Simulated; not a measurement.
**C6H14: single points with varied inputs**

How do the results and run time of C6H14 respond when the settings are drawn wide?

Method: the settings change from run to run; program: unnamed code, Gaussian basis.

## 1. The molecule

An earlier PBE0-D4 in a triple-zeta def2 set relaxation fixed the geometry.

SMILES `CC(C)C(C)C`, 20 atoms, charge 0, spin multiplicity 1.

Atoms are counted from 1 here; the program's logs count them from 0.

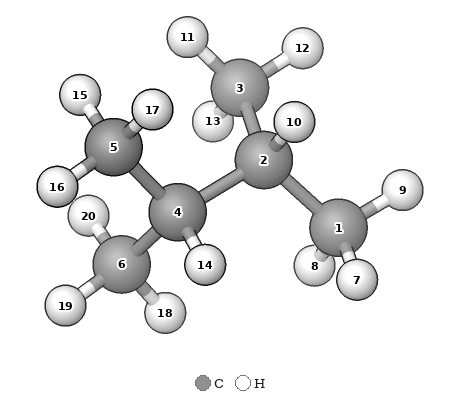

The geometry (carbon grey, hydrogen white); atoms are numbered from 1 in the order of the file.

## 2. HSE06/x2c-TZVPPall

Options: atoms shaken by 0.03 Å, the search for lower states set to off.

File in.yaml:

```yaml
crystal:
  periodic: [false, false, false]
  atoms:
    - {symbol: C, position_ang: [-0.920986, -1.683572, -0.709313]}
    - {symbol: C, position_ang: [0.235507, -0.820754, -0.084301]}
    - {symbol: C, position_ang: [1.192640, -0.345283, -1.135779]}
    - {symbol: C, position_ang: [-0.341252, 0.367295, 0.753106]}
    - {symbol: C, position_ang: [0.784579, 0.924409, 1.633928]}
    - {symbol: C, position_ang: [-1.083600, 1.417665, -0.114167]}
    - {symbol: H, position_ang: [-1.570714, -2.025231, 0.091656]}
    - {symbol: H, position_ang: [-1.370406, -1.152804, -1.489771]}
    - {symbol: H, position_ang: [-0.440995, -2.573154, -1.180509]}
    - {symbol: H, position_ang: [0.763637, -1.520588, 0.606621]}
    - {symbol: H, position_ang: [2.039605, 0.251442, -0.729749]}
    - {symbol: H, position_ang: [1.671384, -1.229943, -1.713821]}
    - {symbol: H, position_ang: [0.766337, 0.255732, -1.938491]}
    - {symbol: H, position_ang: [-1.088445, -0.147074, 1.418681]}
    - {symbol: H, position_ang: [1.528729, 1.537802, 1.018212]}
    - {symbol: H, position_ang: [0.273570, 1.678332, 2.306389]}
    - {symbol: H, position_ang: [1.238825, 0.247524, 2.259572]}
    - {symbol: H, position_ang: [-1.781759, 0.996913, -0.727635]}
    - {symbol: H, position_ang: [-1.531193, 2.123505, 0.556505]}
    - {symbol: H, position_ang: [-0.314853, 1.895154, -0.739817]}
basis:
  gaussian: {orbitals: x2c-TZVPPall}
hamiltonian: {xc: {name: HSE06}}
scf: {lower_state_search: off}
output: {forces: true}
```

Run with:

```console
$ dft run in.yaml --threads 2 --pin off --events-out ev --progress --plain --max-ram 32768MiB --backend cuda --devices 0, --max-vram 18GiB
```

Standard output, shortened:

```text
Functional definition: HSE06
  name "HSE06"
  cite "Heyd, Scuseria & Ernzerhof, J. Chem. Phys. 118, 8207 (2003) doi:10.1063/1.1564060"
  cite "Krukau, Vydrov, Izmaylov & Scuseria, J. Chem. Phys. 125, 224106 (2006) doi:10.1063/1.2404663"
  cite "Heyd & Scuseria, J. Chem. Phys. 120, 7274 (2004) doi:10.1063/1.1668634"
  cite "Ernzerhof & Perdew, J. Chem. Phys. 109, 3313 (1998) doi:10.1063/1.476928"
  cite "Perdew, Burke & Ernzerhof, Phys. Rev. Lett. 77, 3865 (1996) doi:10.1103/PhysRevLett.77.3865"
  parent pbe
[...]
  # The whole range is PBE's own exchange, as in plane waves. The composition of these papers is wPBEh.
[...]
1906 factors; their error is unknown
138 factors; integrals over basis functions are off by at most 2.5e-7 eV
[...]
mean field -6446.82072462 eV, -236.9162918177 hartree, gradient 7.7e-6 eV, S^2 0.000000; 0 other end points of the search recorded, 0 dependent functions left out
[...]
reference -6446.82077680 eV, -236.9162937355 hartree; 25, 25 occupied and 357, 357 virtual orbitals, 1906 factors
Total energy: -6446.82077680 eV, -236.9162937355 hartree
Relativity: scalar
Atom 0 at    -0.920986    -1.683572    -0.709313 Å, force     2.774220    -0.813672     1.064229 eV/Å
Atom 1 at     0.235507    -0.820754    -0.084301 Å, force    -1.213857    -0.461483     0.054452 eV/Å
Atom 2 at     1.192640    -0.345283    -1.135779 Å, force     1.984040    -1.140615    -1.330147 eV/Å
[...]
Atom 5 at    -1.083600     1.417665    -0.114167 Å, force     3.418374     0.195872     1.925890 eV/Å
Atom 6 at    -1.570714    -2.025231     0.091656 Å, force    -0.413994     0.075944    -0.213088 eV/Å
Atom 7 at    -1.370406    -1.152804    -1.489771 Å, force    -1.235306     0.812884    -1.004578 eV/Å
Atom 8 at    -0.440995    -2.573154    -1.180509 Å, force    -0.422646     0.399633     0.324241 eV/Å
Atom 9 at     0.763637    -1.520588     0.606621 Å, force    -0.174247     0.638674    -0.263550 eV/Å
Atom 10 at     2.039605     0.251442    -0.729749 Å, force    -0.485795    -0.435452    -0.127214 eV/Å
Atom 11 at     1.671384    -1.229943    -1.713821 Å, force    -0.655878     1.216007     1.046869 eV/Å
Atom 12 at     0.766337     0.255732    -1.938491 Å, force    -0.419722     0.118416     0.128672 eV/Å
Atom 13 at    -1.088445    -0.147074     1.418681 Å, force     0.470164     0.654742    -0.302919 eV/Å
Atom 14 at     1.528729     1.537802     1.018212 Å, force    -0.788641    -1.005149     0.868912 eV/Å
Atom 15 at     0.273570     1.678332     2.306389 Å, force     0.747742    -0.523076    -0.465512 eV/Å
Atom 16 at     1.238825     0.247524     2.259572 Å, force     1.191868    -1.830917     1.141870 eV/Å
Atom 17 at    -1.781759     0.996913    -0.727635 Å, force    -2.013754    -1.201140    -1.559199 eV/Å
Atom 18 at    -1.531193     2.123505     0.556505 Å, force    -0.326562     0.658932     0.138687 eV/Å
Atom 19 at    -0.314853     1.895154    -0.739817 Å, force    -0.399521     0.261833     0.140685 eV/Å
Dipole moment:    -0.013972    -0.009623     0.021593 e Å
Checks for a lower state left out: stability, starts, cluster_reference, orbital_swaps, neighbouring_geometries, increment
```

Run time: 6.5 s. Hardware: 1 × H100 (card shared with other runs) with 2 threads of AMD EPYC 7R13, shared host; peak host memory 0.95 GiB.

Largest force 4.869 eV/Å, dipole 0.13 D.

## 3. HSE06/aug-pcseg-2

This run has multiplicity 3, coordinates scaled by 0.96, relativity set to none.

File in.yaml:

```yaml
crystal:
  periodic: [false, false, false]
  atoms:
    - {symbol: C, position_ang: [-0.822894, -1.614251, -0.697872]}
    - {symbol: C, position_ang: [0.229420, -0.803259, -0.088794]}
    - {symbol: C, position_ang: [1.191729, -0.373448, -1.102383]}
    - {symbol: C, position_ang: [-0.325903, 0.308636, 0.710120]}
    - {symbol: C, position_ang: [0.688966, 0.927638, 1.560376]}
    - {symbol: C, position_ang: [-1.006256, 1.324344, -0.092117]}
    - {symbol: H, position_ang: [-1.518060, -1.939960, 0.018089]}
    - {symbol: H, position_ang: [-1.346348, -1.077270, -1.432657]}
    - {symbol: H, position_ang: [-0.418687, -2.463476, -1.163234]}
    - {symbol: H, position_ang: [0.743841, -1.420503, 0.593931]}
    - {symbol: H, position_ang: [1.971741, 0.195308, -0.693340]}
    - {symbol: H, position_ang: [1.622912, -1.205524, -1.574193]}
    - {symbol: H, position_ang: [0.729066, 0.202108, -1.848447]}
    - {symbol: H, position_ang: [-1.045286, -0.124973, 1.347462]}
    - {symbol: H, position_ang: [1.414861, 1.428859, 0.991066]}
    - {symbol: H, position_ang: [0.257035, 1.634762, 2.204226]}
    - {symbol: H, position_ang: [1.181281, 0.213087, 2.151127]}
    - {symbol: H, position_ang: [-1.755428, 0.913918, -0.699988]}
    - {symbol: H, position_ang: [-1.460540, 2.037732, 0.528830]}
    - {symbol: H, position_ang: [-0.331471, 1.836274, -0.712222]}
basis:
  gaussian: {orbitals: aug-pcseg-2}
magnetization: {spin_polarized: true, initial_magnetization: 2}
hamiltonian: {xc: {name: HSE06}, pseudopotentials: {relativity: none}}
```

Launched as before.

Standard output, shortened:

```text
Functional definition: HSE06
  name "HSE06"
  cite "Heyd, Scuseria & Ernzerhof, J. Chem. Phys. 118, 8207 (2003) doi:10.1063/1.1564060"
  cite "Krukau, Vydrov, Izmaylov & Scuseria, J. Chem. Phys. 125, 224106 (2006) doi:10.1063/1.2404663"
  cite "Heyd & Scuseria, J. Chem. Phys. 120, 7274 (2004) doi:10.1063/1.1668634"
  cite "Ernzerhof & Perdew, J. Chem. Phys. 109, 3313 (1998) doi:10.1063/1.476928"
  cite "Perdew, Burke & Ernzerhof, Phys. Rev. Lett. 77, 3865 (1996) doi:10.1103/PhysRevLett.77.3865"
  parent pbe
[...]
  # The whole range is PBE's own exchange, as in plane waves. The composition of these papers is wPBEh.
[...]
2082 factors; their error is unknown
225 factors; integrals over basis functions are off by at most 1.3e-6 eV
[...]
mean field -6436.55643687 eV, -236.5390862004 hartree, gradient 9.8e-6 eV, S^2 2.002512; 10 other end points of the search recorded, 1 dependent functions left out
reference -6436.55649103 eV, -236.5390881908 hartree; 26, 24 occupied and 571, 573 virtual orbitals, 2082 factors
Total energy: -6436.55649103 eV, -236.5390881908 hartree
```

Wall time 52 s (1 × H100 (card shared with other runs) with 2 threads of AMD EPYC 7R13, shared host); peak host memory 1.8 GiB.

⟨S²⟩ 2.003.

## 4. B2PLYP/pcseg-2

File in.yaml:

```yaml
crystal:
  periodic: [false, false, false]
  atoms:
    - {symbol: C, position_ang: [-0.857181, -1.681511, -0.726950]}
    - {symbol: C, position_ang: [0.238980, -0.836728, -0.092493]}
    - {symbol: C, position_ang: [1.241384, -0.389008, -1.148315]}
    - {symbol: C, position_ang: [-0.339482, 0.321496, 0.739708]}
    - {symbol: C, position_ang: [0.717673, 0.966290, 1.625392]}
    - {symbol: C, position_ang: [-1.048183, 1.379525, -0.095955]}
    - {symbol: H, position_ang: [-1.581312, -2.020792, 0.018843]}
    - {symbol: H, position_ang: [-1.402446, -1.122157, -1.492351]}
    - {symbol: H, position_ang: [-0.436133, -2.566121, -1.211702]}
    - {symbol: H, position_ang: [0.774835, -1.479690, 0.618678]}
    - {symbol: H, position_ang: [2.053897, 0.203446, -0.722230]}
    - {symbol: H, position_ang: [1.690533, -1.255754, -1.639785]}
    - {symbol: H, position_ang: [0.759443, 0.210529, -1.925466]}
    - {symbol: H, position_ang: [-1.088840, -0.130181, 1.403606]}
    - {symbol: H, position_ang: [1.473813, 1.488395, 1.032361]}
    - {symbol: H, position_ang: [0.267745, 1.702877, 2.296069]}
    - {symbol: H, position_ang: [1.230501, 0.221965, 2.240757]}
    - {symbol: H, position_ang: [-1.828571, 0.951998, -0.729154]}
    - {symbol: H, position_ang: [-1.521396, 2.122637, 0.550865]}
    - {symbol: H, position_ang: [-0.345282, 1.912785, -0.741897]}
basis:
  gaussian: {orbitals: pcseg-2}
hamiltonian: {xc: {name: B2PLYP}}
```

Launched as before.

Standard output, shortened:

```text
Functional definition: B2PLYP
  name "B2PLYP"
  cite "Grimme, J. Chem. Phys. 124, 034108 (2006) doi:10.1063/1.2148954"
  cite "Becke, Phys. Rev. A 38, 3098 (1988) doi:10.1103/PhysRevA.38.3098"
  cite "Lee, Yang & Parr, Phys. Rev. B 37, 785 (1988) doi:10.1103/PhysRevB.37.785"
[...]
2159 factors; integrals over basis functions are off by at most 1.4e-3 eV
[...]
mean field -6437.51632043 eV, -236.5743612705 hartree, gradient 4.9e-6 eV, S^2 0.000000; 0 other end points of the search recorded, 0 dependent functions left out
6 core orbitals not correlated: weight in the atoms' cores, before any rotation towards them, 1.000 or more for the frozen orbitals, at most 0.000 for the correlated occupied ones
reference -6437.51653634 eV, -236.5743692050 hartree; 19, 19 occupied and 351, 351 virtual orbitals, 2159 factors
second order -34.85242517 eV of doubles, -0.00000000 eV of singles
Total energy: -6446.92669113 eV, -236.9201860153 hartree
```

Run time: 6 s. Hardware: 1 × H100 (card shared with other runs) with 2 threads of AMD EPYC 7R13, shared host; peak host memory 1.8 GiB.

## 5. B3LYP5/aug-cc-pVDZ

Set apart from the defaults: coordinates scaled by 0.92, density fitting with def2-universal-jkfit.

File in.yaml:

```yaml
crystal:
  periodic: [false, false, false]
  atoms:
    - {symbol: C, position_ang: [-0.788607, -1.546991, -0.668794]}
    - {symbol: C, position_ang: [0.219861, -0.769790, -0.085094]}
    - {symbol: C, position_ang: [1.142074, -0.357888, -1.056450]}
    - {symbol: C, position_ang: [-0.312323, 0.295776, 0.680531]}
    - {symbol: C, position_ang: [0.660259, 0.888986, 1.495360]}
    - {symbol: C, position_ang: [-0.964328, 1.269163, -0.088279]}
    - {symbol: H, position_ang: [-1.454807, -1.859129, 0.017336]}
    - {symbol: H, position_ang: [-1.290250, -1.032384, -1.372962]}
    - {symbol: H, position_ang: [-0.401242, -2.360832, -1.114766]}
    - {symbol: H, position_ang: [0.712848, -1.361315, 0.569184]}
    - {symbol: H, position_ang: [1.889585, 0.187170, -0.664451]}
    - {symbol: H, position_ang: [1.555291, -1.155294, -1.508602]}
    - {symbol: H, position_ang: [0.698688, 0.193687, -1.771429]}
    - {symbol: H, position_ang: [-1.001732, -0.119766, 1.291317]}
    - {symbol: H, position_ang: [1.355908, 1.369324, 0.949772]}
    - {symbol: H, position_ang: [0.246326, 1.566647, 2.112383]}
    - {symbol: H, position_ang: [1.132061, 0.204208, 2.061496]}
    - {symbol: H, position_ang: [-1.682285, 0.875838, -0.670822]}
    - {symbol: H, position_ang: [-1.399685, 1.952826, 0.506796]}
    - {symbol: H, position_ang: [-0.317659, 1.759762, -0.682546]}
basis:
  gaussian: {orbitals: aug-cc-pVDZ, fitting: {mean_field: def2-universal-jkfit}}
hamiltonian: {xc: {name: B3LYP5}}
```

Run with:

```console
$ dft run in.yaml --threads 2 --pin off --events-out ev --progress --plain --max-ram 32768MiB --backend cpu
```

Standard output, shortened:

```text
Functional definition: B3LYP5
  name "B3LYP5"
  cite "Stephens, Devlin, Chabalowski & Frisch, J. Phys. Chem. 98, 11623 (1994) doi:10.1021/j100096a001"
  cite "Becke, Phys. Rev. A 38, 3098 (1988) doi:10.1103/PhysRevA.38.3098"
  cite "Lee, Yang & Parr, Phys. Rev. B 37, 785 (1988) doi:10.1103/PhysRevB.37.785"
  cite "Vosko, Wilk & Nusair, Can. J. Phys. 58, 1200 (1980) doi:10.1139/p80-159"
[...]
702 factors; integrals over basis functions are off by at most 1.7e-1 eV
[...]
mean field -6442.66763982 eV, -236.7636687665 hartree, gradient 6.6e-5 eV, S^2 0.000000; 0 other end points of the search recorded, 0 dependent functions left out
reference -6442.66813568 eV, -236.7636869890 hartree; 25, 25 occupied and 239, 239 virtual orbitals, 702 factors
Total energy: -6442.66813568 eV, -236.7636869890 hartree
```

Wall time 6.5 s (2 threads of AMD EPYC 7R13, shared host); peak memory 0.53 GiB.

## 6. wB97X/6-31G

Set apart from the defaults: atoms shaken by 0.03 Å, density fitting with cc-pVTZ-jkfit, high accuracy.

File in.yaml:

```yaml
crystal:
  periodic: [false, false, false]
  atoms:
    - {symbol: C, position_ang: [-0.837914, -1.696475, -0.738328]}
    - {symbol: C, position_ang: [0.201256, -0.855651, -0.083784]}
    - {symbol: C, position_ang: [1.248785, -0.374658, -1.160034]}
    - {symbol: C, position_ang: [-0.358071, 0.305382, 0.797630]}
    - {symbol: C, position_ang: [0.755825, 0.978447, 1.618388]}
    - {symbol: C, position_ang: [-1.089751, 1.378176, -0.087753]}
    - {symbol: H, position_ang: [-1.578554, -2.003862, -0.007887]}
    - {symbol: H, position_ang: [-1.394019, -1.125810, -1.445177]}
    - {symbol: H, position_ang: [-0.472170, -2.535788, -1.221710]}
    - {symbol: H, position_ang: [0.814970, -1.452090, 0.629010]}
    - {symbol: H, position_ang: [2.058333, 0.209194, -0.677355]}
    - {symbol: H, position_ang: [1.747038, -1.264861, -1.639341]}
    - {symbol: H, position_ang: [0.734975, 0.248108, -1.943499]}
    - {symbol: H, position_ang: [-1.087175, -0.174478, 1.365805]}
    - {symbol: H, position_ang: [1.452280, 1.492644, 1.053466]}
    - {symbol: H, position_ang: [0.283776, 1.733685, 2.306811]}
    - {symbol: H, position_ang: [1.275064, 0.222179, 2.270726]}
    - {symbol: H, position_ang: [-1.793628, 0.937009, -0.741467]}
    - {symbol: H, position_ang: [-1.563736, 2.093622, 0.589518]}
    - {symbol: H, position_ang: [-0.370483, 1.893387, -0.722520]}
basis:
  gaussian: {orbitals: 6-31G, fitting: {mean_field: cc-pVTZ-jkfit}}
hamiltonian: {xc: {name: wB97X}}
accuracy: high
```

Launched as before.

Standard output, shortened:

```text
Functional definition: wB97X
  name "wB97X"
  cite "Chai & Head-Gordon, J. Chem. Phys. 128, 084106 (2008) doi:10.1063/1.2834918"
  cite "Becke, J. Chem. Phys. 107, 8554 (1997) doi:10.1063/1.475007"
[...]
  # The coefficients of nought are those of the uniform gas.
[...]
      + exact_x_lr(omega)
[...]
      + integral(e_c_pw_opposite_spin*poly(b97_u_opposite, 1, cos1, cos2, cos3, cos4))
894 factors; integrals over basis functions are off by at most 1.1e-3 eV
894 factors; integrals over basis functions are off by at most 2.4e-9 eV
[...]
mean field -6447.57662733 eV, -236.9440707300 hartree, gradient 5.8e-8 eV, S^2 0.000000; 0 other end points of the search recorded, 0 dependent functions left out
reference -6447.57662465 eV, -236.9440706316 hartree; 25, 25 occupied and 57, 57 virtual orbitals, 894 factors
Total energy: -6447.57662465 eV, -236.9440706316 hartree
```

It took 13 s on 2 threads of AMD EPYC 7R13, shared host; peak memory 0.61 GiB.

## 7. BHLYP/STO-3G

Options: a point charge of 1.00 e beside it, D3(BJ) dispersion, relativity set to scalar.

File in.yaml:

```yaml
crystal:
  periodic: [false, false, false]
  atoms:
    - {symbol: C, position_ang: [-0.857181, -1.681511, -0.726950]}
    - {symbol: C, position_ang: [0.238980, -0.836728, -0.092493]}
    - {symbol: C, position_ang: [1.241384, -0.389008, -1.148315]}
    - {symbol: C, position_ang: [-0.339482, 0.321496, 0.739708]}
    - {symbol: C, position_ang: [0.717673, 0.966290, 1.625392]}
    - {symbol: C, position_ang: [-1.048183, 1.379525, -0.095955]}
    - {symbol: H, position_ang: [-1.581312, -2.020792, 0.018843]}
    - {symbol: H, position_ang: [-1.402446, -1.122157, -1.492351]}
    - {symbol: H, position_ang: [-0.436133, -2.566121, -1.211702]}
    - {symbol: H, position_ang: [0.774835, -1.479690, 0.618678]}
    - {symbol: H, position_ang: [2.053897, 0.203446, -0.722230]}
    - {symbol: H, position_ang: [1.690533, -1.255754, -1.639785]}
    - {symbol: H, position_ang: [0.759443, 0.210529, -1.925466]}
    - {symbol: H, position_ang: [-1.088840, -0.130181, 1.403606]}
    - {symbol: H, position_ang: [1.473813, 1.488395, 1.032361]}
    - {symbol: H, position_ang: [0.267745, 1.702877, 2.296069]}
    - {symbol: H, position_ang: [1.230501, 0.221965, 2.240757]}
    - {symbol: H, position_ang: [-1.828571, 0.951998, -0.729154]}
    - {symbol: H, position_ang: [-1.521396, 2.122637, 0.550865]}
    - {symbol: H, position_ang: [-0.345282, 1.912785, -0.741897]}
basis:
  gaussian: {orbitals: STO-3G, point_charges: [{charge: 1.00, position_ang: [6.580, -0.703, 0.553]}]}
hamiltonian: {xc: {name: BHLYP}, dispersion: d3bj, pseudopotentials: {relativity: scalar}}
```

Same command.

Standard output:

```text
Functional definition: BHLYP
  name "BHLYP"
  cite "Becke, J. Chem. Phys. 98, 1372 (1993) doi:10.1063/1.464304"
  cite "Becke, Phys. Rev. A 38, 3098 (1988) doi:10.1103/PhysRevA.38.3098"
  cite "Lee, Yang & Parr, Phys. Rev. B 37, 785 (1988) doi:10.1103/PhysRevB.37.785"
  parameter a = 0.5
  exchange = (1 - a)*b88_x + a*exact_x
  correlation = lyp_c
630 factors; integrals over basis functions are off by at most 3.0e-5 eV
mean field evaluation 1: about -6372.3181 eV, gradient 9.2e0 eV
mean field evaluation 2: about -6372.6688 eV, gradient 2.7e0 eV
mean field evaluation 4: about -6372.6922 eV, gradient 5.2e-2 eV
mean field evaluation 8: about -6372.7987 eV, gradient 4.7e-4 eV
mean field -6372.79869058 eV, -234.1960322408 hartree, gradient 5.1e-5 eV, S^2 0.000000; 0 other end points of the search recorded, 0 dependent functions left out
reference -6372.79884297 eV, -234.1960378410 hartree; 25, 25 occupied and 19, 19 virtual orbitals, 630 factors
Total energy: -6373.37100876 eV, -234.2170645458 hartree
Relativity: scalar
```

Run time: 1 s. Hardware: 2 threads of AMD EPYC 7R13, shared host.

(Continued in part 2 of 2.)
